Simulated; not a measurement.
# Magnetic order in a calculation of GdSn₃

GdSn₃ (space group Amm2, No. 38). Collinear spins, PBEsol+U. Arrows show the moments; their direction in space is only a way to draw them. Other atoms are drawn small. Thin lines mark a cell that repeats in the calculation.

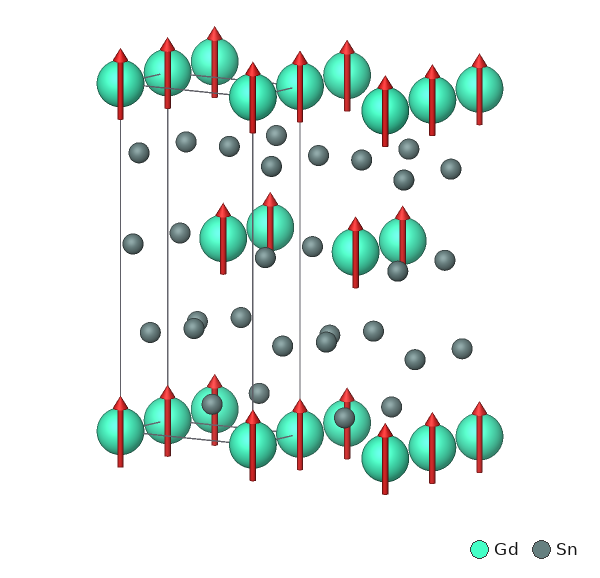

The Gd atoms carry 7.10 μB each, as the program attributes them to the atoms. All Gd moments point the same way: the order is ferromagnetic. One run doesn't tell whether another order has a lower energy.

The run (SCF, PBEsol+U, spin-polarised, GdSn3, 8 atoms, k-mesh 10×10×10, cutoff 420 eV) took 3.1 min on 4 threads of Intel Xeon Platinum 8124M at 3.00GHz (Skylake/Cascade Lake), shared host.
